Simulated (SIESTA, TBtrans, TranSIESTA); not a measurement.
# Green-function transport: point contact of two Cu(111) tips, apexes (Cu and Cu) 2.92 Å apart as built, 3 x 3 cell (relaxed at zero bias, lead layers held), part 3 of 4

The experiment to be met: in break junctions of the monovalent metals, Cu among them, the last plateau before tunnelling lies close to 1 G0 and is taken as a one-atom contact (Quantum properties of atomic-sized conductors (review, 2002), arXiv cond-mat/0208239). A study of how the conductance of point contact of two Cu(111) tips, apexes (Cu and Cu) 2.92 Å apart as built, 3 x 3 cell (relaxed at zero bias, lead layers held) changes with the level of theory. The current runs along the third cell vector; the first and last atoms are layers of the leads.

SIESTA 5.4.2, TBtrans 5.4.2 and TranSIESTA 5.4.2; PBE, numerical atomic orbitals (SZP), PseudoDojo norm-conserving files converted to PSML; other levels are named step by step (the session's first sound run).

So far, transmission at the Fermi level: step 5 (transmission at zero bias, case PBE, SZP, periodic) 0.691; step 7 (case basis SZ) 0.327. Also open channels of the lead: step 5 7.31.

In doubt: a PseudoDojo file used here is known to give poor structures and forces (steps 8, 9, 12, 13), which bears on pressures, cells, forces and phonons.

### Step 8. Self-consistent junction, 0 V, case basis DZP

This step: PBE, numerical atomic orbitals (DZP), PseudoDojo norm-conserving files converted to PSML; periodic run of the junction (SIESTA 5.4.2).

Changed here: basis DZP. A smaller basis is cheaper as a rule and a larger one more complete; the conductance shows what that is worth. The electrode was run again at this level first.

DEV.fdf reads:

```
SystemLabel DEV
NumberOfAtoms 71
NumberOfSpecies 1
%block ChemicalSpeciesLabel
  1 29 Cu
%endblock ChemicalSpeciesLabel
LatticeConstant 1.0 Ang
%block LatticeVectors
  7.721606 0.000000 0.000000
  3.860803 6.687107 0.000000
  0.000000 0.000000 23.725394
%endblock LatticeVectors
AtomicCoordinatesFormat Ang
%block AtomicCoordinatesAndAtomicSpecies
  0.000000 0.000000 1.050777 1
  1.286934 2.229036 1.050777 1
  2.573869 4.458071 1.050777 1
  2.573869 0.000000 1.050777 1
  3.860803 2.229036 1.050777 1
  5.147737 4.458071 1.050777 1
  5.147737 0.000000 1.050777 1
  6.434672 2.229036 1.050777 1
  7.721606 4.458071 1.050777 1
  1.286934 0.743012 3.152332 1
  2.573869 2.972048 3.152332 1
  3.860803 5.201083 3.152332 1
  3.860803 0.743012 3.152332 1
  5.147737 2.972048 3.152332 1
  6.434672 5.201083 3.152332 1
  6.434672 0.743012 3.152332 1
  7.721606 2.972048 3.152332 1
  9.008540 5.201083 3.152332 1
  2.573869 1.486024 5.253887 1
  3.860803 3.715059 5.253887 1
  5.147737 5.944095 5.253887 1
  5.147737 1.486024 5.253887 1
  6.434672 3.715059 5.253887 1
  7.721606 5.944095 5.253887 1
  7.721606 1.486024 5.253887 1
  9.008540 3.715059 5.253887 1
  10.295475 5.944095 5.253887 1
  5.147659 4.404058 7.149948 1
  3.907466 2.255967 7.149956 1
  6.387863 2.255966 7.149950 1
  5.147740 2.972048 9.056282 1
  5.147710 2.972035 12.553180 1
  5.147483 4.399939 14.468432 1
  3.910581 2.257778 14.467975 1
  6.384196 2.257880 14.468431 1
  2.573869 1.486024 16.369952 1
  3.860803 3.715059 16.369952 1
  5.147737 5.944095 16.369952 1
  5.147737 1.486024 16.369952 1
  6.434672 3.715059 16.369952 1
  7.721606 5.944095 16.369952 1
  7.721606 1.486024 16.369952 1
  9.008540 3.715059 16.369952 1
  10.295475 5.944095 16.369952 1
  0.000000 0.000000 18.471507 1
  1.286934 2.229036 18.471507 1
  2.573869 4.458071 18.471507 1
  2.573869 0.000000 18.471507 1
  3.860803 2.229036 18.471507 1
  5.147737 4.458071 18.471507 1
  5.147737 0.000000 18.471507 1
  6.434672 2.229036 18.471507 1
  7.721606 4.458071 18.471507 1
  1.286934 0.743012 20.573062 1
  2.573869 2.972048 20.573062 1
  3.860803 5.201083 20.573062 1
  3.860803 0.743012 20.573062 1
  5.147737 2.972048 20.573062 1
  6.434672 5.201083 20.573062 1
  6.434672 0.743012 20.573062 1
  7.721606 2.972048 20.573062 1
  9.008540 5.201083 20.573062 1
  2.573869 1.486024 22.674617 1
  3.860803 3.715059 22.674617 1
  5.147737 5.944095 22.674617 1
  5.147737 1.486024 22.674617 1
  6.434672 3.715059 22.674617 1
  7.721606 5.944095 22.674617 1
  7.721606 1.486024 22.674617 1
  9.008540 3.715059 22.674617 1
  10.295475 5.944095 22.674617 1
%endblock AtomicCoordinatesAndAtomicSpecies
XC.Functional GGA
XC.Authors PBE
PAO.BasisSize DZP
PAO.EnergyShift 0.01 Ry
PAO.SplitNorm 0.15
Mesh.Cutoff 300 Ry
ElectronicTemperature 300 K
Spin non-polarized
MaxSCFIterations 200
SCF.MustConverge true
SCF.DM.Tolerance 0.0001
SCF.H.Tolerance 0.001 eV
SCF.Mixer.Method Pulay
SCF.Mixer.Weight 0.05
SCF.Mixer.History 10
WriteMullikenPop 1
%block kgrid.MonkhorstPack
  4 0 0 0.0
  0 4 0 0.0
  0 0 2 0.0
%endblock kgrid.MonkhorstPack
%block TS.Elecs
  Left
  Right
%endblock TS.Elecs
%block TS.Elec.Left
  HS ELEC.TSHS
  chemical-potential Left
  semi-inf-direction -A3
  electrode-position 1
  bulk false
  Eta 0.0001 eV
  Out-of-core true
  tbt.Out-of-core false
%endblock TS.Elec.Left
%block TS.Elec.Right
  HS ELEC.TSHS
  chemical-potential Right
  semi-inf-direction +A3
  electrode-position end -1
  bulk false
  Eta 0.0001 eV
  Out-of-core true
  tbt.Out-of-core false
%endblock TS.Elec.Right
%block TS.ChemPots
  Left
  Right
%endblock TS.ChemPots
%block TS.ChemPot.Left
  mu V/2
  contour.eq
    begin
      C-Left
      T-Left
    end
%endblock TS.ChemPot.Left
%block TS.Contour.C-Left
  part circle
  from -130.0 eV + V/2 to -10 kT + V/2
  points 40
  method g-legendre
%endblock TS.Contour.C-Left
%block TS.Contour.T-Left
  part tail
  from prev to inf
  points 10
  method g-fermi
%endblock TS.Contour.T-Left
%block TS.ChemPot.Right
  mu -V/2
  contour.eq
    begin
      C-Right
      T-Right
    end
%endblock TS.ChemPot.Right
%block TS.Contour.C-Right
  part circle
  from -130.0 eV - V/2 to -10 kT - V/2
  points 40
  method g-legendre
%endblock TS.Contour.C-Right
%block TS.Contour.T-Right
  part tail
  from prev to inf
  points 10
  method g-fermi
%endblock TS.Contour.T-Right
TS.Elecs.Neglect.Principal true
TS.Contours.Eq.Pole 2.5 eV
%block TS.Contours.nEq
  neq
%endblock TS.Contours.nEq
%block TS.Contour.nEq.neq
  part line
  from -|V|/2 - 5 kT to |V|/2 + 5 kT
  delta 0.02 eV
  method mid-rule
%endblock TS.Contour.nEq.neq
SaveElectrostaticPotential true
DM.UseSaveDM true
SolutionMethod diagon
TS.HS.Save true
```

Launch:

```console
> OMP_NUM_THREADS=1 mpirun -n 8 siesta DEV.fdf > dzp.scf0.out
```

The program printed:

```text
[...]
initatomlists: Number of atoms, orbitals, and projectors:     71  1349  1278
siesta: k-grid: Number of k-points = 23
Attempting to read DM from file... Failed...
InitMesh: MESH = 72 x 72 x 250 = 1296000
[...]
iscf     Eharris(eV)        E_KS(eV)     FreeEng(eV)     dDmax    Ef(eV) dHmax(eV)
[...]
scf:   22  -366221.890361  -366221.890359  -366221.945903  0.000079 -1.863985  0.002769
   scf:   23  -366221.890365  -366221.890363  -366221.945909  0.000214 -1.863989  0.001897
   scf:   24  -366221.890351  -366221.890357  -366221.945909  0.000116 -1.864400  0.000904
   scf:   25  -366221.890364  -366221.890361  -366221.945910  0.000068 -1.864522  0.000581
[...]
SCF Convergence by DM+H criterion
max |DM_out - DM_in|         :     0.0000681359
max |H_out - H_in|      (eV) :     0.0005814249
SCF cycle converged after 25 iterations
siesta:         Total = -366221.890361
siesta:         Fermi =      -1.864522
dhscf: Vacuum level (max, mean) =    2.332214    1.983473 eV
Job completed
```

Wall time 32 min (8 MPI ranks of Arm Neoverse N1, shared host); peak memory 2.1 GiB.

The largest force on an atom between the electrode layers is 0.64 eV/Å; atoms there that the relaxation held count too.

### Step 9. T(E) at 0 V, case basis DZP

This step: PBE, numerical atomic orbitals (DZP), PseudoDojo norm-conserving files converted to PSML; Hamiltonian of the periodic cell between leads' self-energies (TBtrans 5.4.2).

TBT.fdf reads:

```
TS.Voltage 0 eV
TBT.HS DEV.TSHS
%block TBT.k
  4 0 0 0.0
  0 4 0 0.0
  0 0 1 0.0
%endblock TBT.k
%block TBT.Contour.line
  from -1.02 eV to 1.02 eV
  delta 0.04 eV
  method mid-rule
%endblock TBT.Contour.line
TBT.T.Bulk true
TBT.DOS.Gf true
TBT.T.Eig 5
TBT.Elecs.Eta 0.0001 eV
%include DEV.fdf
```

Launch:

```console
> OMP_NUM_THREADS=1 mpirun -n 8 tbtrans TBT.fdf > dzp.tbt0.out
```

The program printed:

```text
[set-up: chosen lines alone; mixer, timer, moment and ruler lines and repeats of a warning are left out throughout]
                           *  WELCOME TO TBtrans  *
reinit: Reading from file TBT.fdf
reinit: System Label: DEV
tbt: Number of transport k-points = 10
tbt: Electronic temperature (reference)             =  300.0000 K
tbt: No applied bias
tbt:           >> Electrodes <<
tbt: >> Left
tbt:   Chemical shift                               =    0.000000 eV
tbt:   Electronic temperature                       =  300.000000 K
[...]
tbt:   Electronic temperature                       =  300.000000 K
tbt:   Electrode self-energy imaginary Eta          =  0.1000E-03 eV
ts:              >> TBtrans contour <<
 Left principal cell is perfect!
 Right principal cell is perfect!
Region (17): [A]-device
  [ 28 -- 44 ]
  [ 1 -- 27 ]
  [ 28 -- 32 ]
  [ 45 -- 71 ]
  [ 32 -- 44 ]
Region (2): [TRI] device region
tbt: [memory] sum of electrode and sparse: 55.774 MB
tbt: Estimated file size of DEV.TBT.nc: 2.653 MB
[...]
Currents (ensure entire Fermi function window):
Left -> Right, V [V] / I [A]:  0.00000     V /  0.00000     A
Left -> Right, V [V] / P [W]:  0.00000     V /  0.00000     W
```

Run time: 25 min. Hardware: 8 MPI ranks; peak memory 1.3 GiB.

One spin. The transmission by energy, zero at the Fermi level:

| energy (eV) | transmission |
| --- | --- |
| -1.000 | 0.294 |
| -0.880 | 0.308 |
| -0.760 | 0.371 |
| -0.640 | 0.375 |
| -0.520 | 0.458 |
| -0.400 | 0.485 |
| -0.280 | 0.559 |
| -0.160 | 0.673 |
| -0.080 | 0.717 |
| -0.040 | 0.622 |
| 0.000 | 0.536 |
| 0.040 | 0.507 |
| 0.160 | 0.502 |
| 0.280 | 0.525 |
| 0.400 | 0.552 |
| 0.520 | 0.581 |
| 0.640 | 0.611 |
| 0.760 | 0.639 |
| 0.800 | 0.646 |
| 0.880 | 0.595 |
| 1.000 | 0.593 |

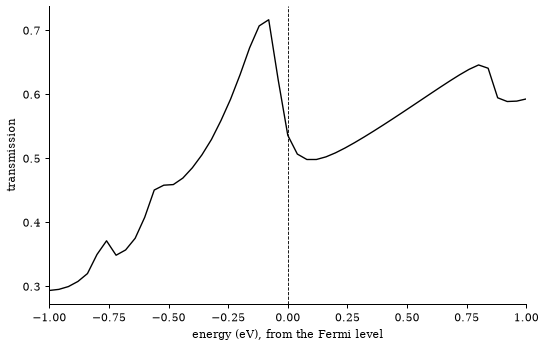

Transmission against energy.

The conductance is 0.562 G0, 14 % under that of the case PBE, SZP, periodic. At the Fermi level one eigenchannel carries it, with T = 0.53 (means over the transverse mesh).

### Step 10. The junction at zero bias, case functional LDA

This step: LDA, numerical atomic orbitals (SZP), PseudoDojo norm-conserving files converted to PSML; periodic run of the junction (SIESTA 5.4.2).

Changed here: functional LDA. The functional moves the levels of the channel against the Fermi level. The electrode was run again at this level first.

DEV.fdf, as its differences from that of step 8:

```diff
@@ -86,5 +86,5 @@
 %endblock AtomicCoordinatesAndAtomicSpecies
-XC.Functional GGA
-XC.Authors PBE
-PAO.BasisSize DZP
+XC.Functional LDA
+XC.Authors PW92
+PAO.BasisSize SZP
 PAO.EnergyShift 0.01 Ry
```

Launch:

```console
> OMP_NUM_THREADS=1 mpirun -n 8 siesta DEV.fdf > lda.scf0.out
```

The program printed:

```text
[...]
initatomlists: Number of atoms, orbitals, and projectors:     71   923  1278
siesta: k-grid: Number of k-points = 23
Attempting to read DM from file... Failed...
InitMesh: MESH = 72 x 72 x 250 = 1296000
[...]
iscf     Eharris(eV)        E_KS(eV)     FreeEng(eV)     dDmax    Ef(eV) dHmax(eV)
[...]
scf:   24  -365901.948710  -365901.948708  -365901.997842  0.000058 -2.263972  0.001900
   scf:   25  -365901.948705  -365901.948706  -365901.997844  0.000020 -2.264088  0.001430
   scf:   26  -365901.948699  -365901.948703  -365901.997844  0.000029 -2.264088  0.001068
   scf:   27  -365901.948701  -365901.948702  -365901.997845  0.000015 -2.264137  0.000941
[...]
SCF Convergence by DM+H criterion
max |DM_out - DM_in|         :     0.0000153859
max |H_out - H_in|      (eV) :     0.0009413037
SCF cycle converged after 27 iterations
siesta:         Total = -365901.948702
siesta:         Fermi =      -2.264137
dhscf: Vacuum level (max, mean) =    2.043000    1.658952 eV
Job completed
```

Elapsed: 14 min, on 8 MPI ranks; peak memory 1.8 GiB.

The largest force on an atom between the electrode layers is 0.83 eV/Å; atoms there that the relaxation held count too.

### Step 11. Transmission at zero bias, case functional LDA

This step: LDA, numerical atomic orbitals (SZP), PseudoDojo norm-conserving files converted to PSML; Hamiltonian of the periodic cell between leads' self-energies (TBtrans 5.4.2).

TBT.fdf is that of step 9.

Launch:

```console
> OMP_NUM_THREADS=1 mpirun -n 8 tbtrans TBT.fdf > lda.tbt0.out
```

The program printed:

```text
[set-up: chosen lines alone; mixer, timer, moment and ruler lines and repeats of a warning are left out throughout]
                           *  WELCOME TO TBtrans  *
reinit: Reading from file TBT.fdf
reinit: System Label: DEV
tbt: Number of transport k-points = 10
tbt: Electronic temperature (reference)             =  300.0000 K
tbt: No applied bias
tbt:           >> Electrodes <<
tbt: >> Left
tbt:   Chemical shift                               =    0.000000 eV
tbt:   Electronic temperature                       =  300.000000 K
[...]
tbt:   Electronic temperature                       =  300.000000 K
tbt:   Electrode self-energy imaginary Eta          =  0.1000E-03 eV
ts:              >> TBtrans contour <<
 Left principal cell is perfect!
 Right principal cell is perfect!
Region (17): [A]-device
  [ 28 -- 44 ]
  [ 1 -- 27 ]
  [ 28 -- 32 ]
  [ 45 -- 71 ]
  [ 32 -- 44 ]
Region (2): [TRI] device region
tbt: [memory] sum of electrode and sparse: 30.491 MB
tbt: Estimated file size of DEV.TBT.nc: 1.822 MB
[...]
Currents (ensure entire Fermi function window):
Left -> Right, V [V] / I [A]:  0.00000     V /  0.00000     A
Left -> Right, V [V] / P [W]:  0.00000     V /  0.00000     W
```

It took 8.5 min on 8 MPI ranks; peak memory 0.81 GiB.

One spin. The transmission by energy, zero at the Fermi level:

| energy (eV) | transmission |
| --- | --- |
| -1.000 | 0.256 |
| -0.920 | 0.271 |
| -0.800 | 0.297 |
| -0.720 | 0.321 |
| -0.600 | 0.353 |
| -0.520 | 0.391 |
| -0.400 | 0.451 |
| -0.320 | 0.483 |
| -0.200 | 0.569 |
| -0.120 | 0.632 |
| 0.000 | 0.723 |
| 0.120 | 0.493 |
| 0.200 | 0.489 |
| 0.320 | 0.508 |
| 0.400 | 0.526 |
| 0.480 | 0.546 |
| 0.600 | 0.578 |
| 0.720 | 0.610 |
| 0.800 | 0.630 |
| 0.880 | 0.646 |
| 1.000 | 0.600 |

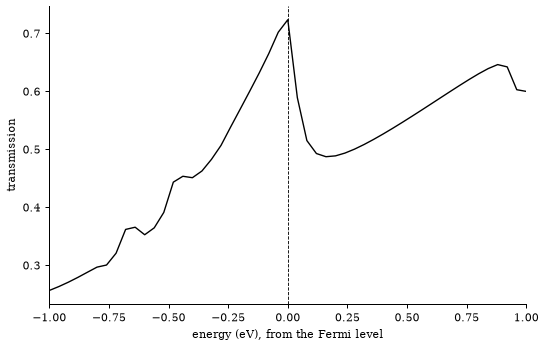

Transmission, plotted against energy.

The conductance is 0.660 G0, 1.3 % over that of the case PBE, SZP, periodic. At the Fermi level one eigenchannel carries it, with T = 0.72 (means over the transverse mesh).

### Step 12. Transmission at zero bias, case transverse k mesh 1×1

This step: PBE, numerical atomic orbitals (SZP), PseudoDojo norm-conserving files converted to PSML; Hamiltonian of the periodic cell between leads' self-energies (TBtrans 5.4.2).

Changed here: transverse k mesh 1×1. Tunnelling and scattering vary across the zone, so the transverse mesh is tested.

TBT.fdf, as its differences from that of step 11:

```diff
@@ -3,4 +3,4 @@
 %block TBT.k
-  4 0 0 0.0
-  0 4 0 0.0
+  1 0 0 0.0
+  0 1 0 0.0
   0 0 1 0.0
```

Launch:

```console
> OMP_NUM_THREADS=1 mpirun -n 8 tbtrans TBT.fdf > gamma.tbt0.out
```

The program printed:

```text
[set-up: chosen lines alone; mixer, timer, moment and ruler lines and repeats of a warning are left out throughout]
                           *  WELCOME TO TBtrans  *
reinit: Reading from file TBT.fdf
reinit: System Label: DEV
tbt: Number of transport k-points = 1
tbt: Electronic temperature (reference)             =  300.0000 K
tbt: No applied bias
tbt:           >> Electrodes <<
tbt: >> Left
tbt:   Chemical shift                               =    0.000000 eV
tbt:   Electronic temperature                       =  300.000000 K
[...]
tbt:   Electronic temperature                       =  300.000000 K
tbt:   Electrode self-energy imaginary Eta          =  0.1000E-03 eV
ts:              >> TBtrans contour <<
 Left principal cell is perfect!
 Right principal cell is perfect!
Region (17): [A]-device
  [ 28 -- 44 ]
  [ 1 -- 27 ]
  [ 28 -- 32 ]
  [ 45 -- 71 ]
  [ 32 -- 44 ]
Region (2): [TRI] device region
tbt: [memory] sum of electrode and sparse: 30.948 MB
tbt: Estimated file size of DEV.TBT.nc: 195.805 kB
[...]
Currents (ensure entire Fermi function window):
Left -> Right, V [V] / I [A]:  0.00000     V /  0.00000     A
Left -> Right, V [V] / P [W]:  0.00000     V /  0.00000     W
```

The job ended after 51 s (8 MPI ranks; peak memory 0.81 GiB).

One spin. Transmission against energy, zero at the Fermi level:

| energy (eV) | transmission |
| --- | --- |
| -1.000 | 0.272 |
| -0.800 | 0.223 |
| -0.680 | 0.989 |
| -0.600 | 0.196 |
| -0.480 | 0.999 |
| -0.400 | 0.405 |
| -0.200 | 0.155 |
| 0.000 | 0.137 |
| 0.200 | 0.148 |
| 0.400 | 0.179 |
| 0.600 | 0.232 |
| 0.800 | 0.320 |
| 1.000 | 0.458 |

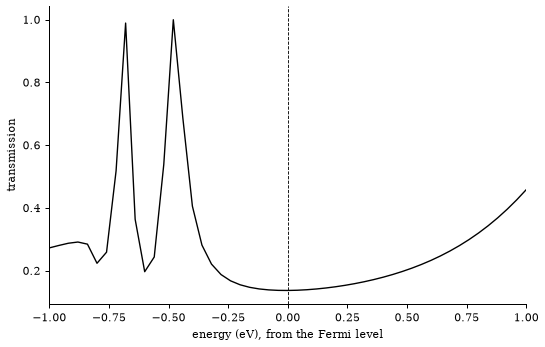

Transmission against energy.

The conductance is 0.137 G0, 0.21 times that of the case PBE, SZP, periodic. The largest eigenchannels at the Fermi level pass 0.13, 0.0014 and 0.0014.

### Step 13. Self-consistent junction, 0 V

This step: PBE, numerical atomic orbitals (SZP), PseudoDojo norm-conserving files converted to PSML; open system by non-equilibrium Green functions (TranSIESTA 5.4.2).

Changed here: open boundaries. A periodic run needs no contour and no self-energies in its cycle; at zero bias it agrees with the open one where the leads screen well.

DEV.fdf, as its differences from that of step 10:

```diff
@@ -86,4 +86,4 @@
 %endblock AtomicCoordinatesAndAtomicSpecies
-XC.Functional LDA
-XC.Authors PW92
+XC.Functional GGA
+XC.Authors PBE
 PAO.BasisSize SZP
@@ -96,4 +96,6 @@
 SCF.MustConverge true
-SCF.DM.Tolerance 0.0001
-SCF.H.Tolerance 0.001 eV
+SCF.DM.Tolerance 0.002
+SCF.H.Tolerance 0.03 eV
+TS.SCF.DM.Tolerance 0.0001
+TS.SCF.H.Tolerance 2.205e-04 Ry
 SCF.Mixer.Method Pulay
@@ -188,3 +190,5 @@
 DM.UseSaveDM true
-SolutionMethod diagon
-TS.HS.Save true
+SolutionMethod transiesta
+TS.Voltage 0 eV
+TS.SCF.dQ.Converge false
+TS.Contours.nEq.Eta 0.005 eV
```

Launch:

```console
> OMP_NUM_THREADS=1 mpirun -n 8 siesta DEV.fdf > open.scf0.out
```

The program printed:

```text
[...]
initatomlists: Number of atoms, orbitals, and projectors:     71   923  1278
siesta: k-grid: Number of k-points = 23
ts: Voltage                                         =    0.0000 Volts
Attempting to read DM, EDM from TSDE file... Failed...
Attempting to read DM from file... Failed...
InitMesh: MESH = 72 x 72 x 250 = 1296000
[...]
iscf     Eharris(eV)        E_KS(eV)     FreeEng(eV)     dDmax    Ef(eV) dHmax(eV)
[...]
ts-scf:    7  -366243.233870  -366233.416859  -366233.416859  0.043739 -2.780752  0.470051
ts-q:   319.700   511.753     1.620   511.097     3.113  0.154E+01
ts-scf:    8  -366233.779206  -366233.582173  -366233.582173  0.002765 -2.780752  0.082255
ts-q:   319.681   511.752     1.618   511.083     3.112  0.150E+01
ts-scf:    9  -366233.462077  -366233.542957  -366233.542957  0.002106 -2.780752  0.148704
ts-q:   319.687   511.752     1.618   511.063     3.111  0.148E+01
ts-scf:   10  -366233.573556  -366233.567407  -366233.567407  0.001158 -2.780752  0.064704
[...]
Total charge                  [Q]  :   1349.86777
Excess charge                [dQ]  :  8.67769E-01
siesta:         Total = -366201.404832
siesta:         Fermi =      -2.780752
dhscf: Vacuum level (max, mean) =    0.880934    0.408260 eV
Job completed
```

Wall time 25 min (8 MPI ranks); peak memory 2.1 GiB.

The run finished with changed settings (negf = true); it serves as a test.

The cycle met its tolerances with 0.87 electrons too many, so this case is not a sound solution and its transmission is not used. The charge balance is the check that shows it.

(Part 3 of 4 ends here.)

[Logs are printed without paths, hosts, clocks, repeated set-up lines and the standing remarks that a program may print on its own settings, such as how far it seeks lower states.]

[Hosts, paths, dates, database ids (printed as entryN), source tags and the programs' standing remarks are cut or masked in the printed files.]

[The hand estimate by Mott's formula is printed only where it lies within 25 % of the full integral.]
